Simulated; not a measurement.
# O_i in BaO: formation energy and charge states

An O interstitial, placed in a void with 8 neighbours (O_i) in BaO (Fm3̄m), in a supercell of 54 atoms. The energies are r²SCAN results of an electronic-structure code. Formation energies are given under O-rich conditions. The solid line is the lowest formation energy, dotted lines continue each charge state, and the slope is the charge.

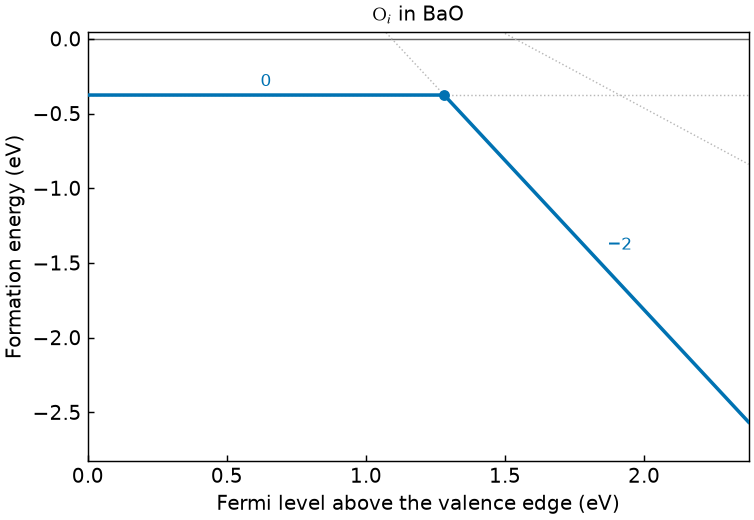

From the valence edge to the conduction edge the lowest charge state goes 0 → −2. The transition level is ε(0/−2) = 1.28 eV, counted from the valence edge. −1 is never the lowest state: the defect goes from 0 straight to −2, which is called negative-U behaviour. The formation energy is negative throughout the gap, which means that the host isn't stable against this defect under these conditions.

Charge states from +1 to −2 were run. Only this site was run; in some charge states another one may be lower. The corrections for finite cell size reach 0.09 eV. The gap is 2.38 eV in r²SCAN, as a rule still less than the measured one. Each limit is set by that element alone; where another compound of these elements is stable, the true range is narrower.

Values given without a source come from calculations.

Wall times in the study that this comes from, which may hold more runs than are used here, all on 4 threads of Arm Neoverse V1, shared host:

| run | level | formula | atoms | charge | k-mesh | cutoff | runs | wall time |
| --- | --- | --- | --- | --- | --- | --- | --- | --- |
| relaxation of atoms | r2SCAN | Ba27O28 | 55 | -2 to 0 | 1×1×1 | 500 eV | 2 | 3.3 to 12 min each |
| relaxation of atoms | r2SCAN, spin-polarised | Ba27O28 | 55 | -2 to +1 | 1×1×1 | 500 eV | 4 | 8.2 to 13 min each |
| SCF and bands | r2SCAN | BaO | 2 | 0 | 3×3×3 to 6×6×6 | 500 eV | 2 | 1.8 to 2.1 s each |
| SCF, from a saved state | r2SCAN | Ba27O28 | 55 | -2 to 0 | 2×2×2 | 500 eV | 6 | 2.9 to 4 min each |
| SCF and fields at the nuclei, from a saved state | r2SCAN, spin-polarised | Ba27O28 | 55 | -2 to +1 | 2×2×2 | 500 eV | 4 | 7.2 to 7.3 min each |
| place-levels (post-processing) | r2SCAN | Ba27O28 | 55 | 0 | – | – | 1 | 0.68 s |

Each time is that of one step. Some steps read the files of earlier runs, which need not all be listed here.
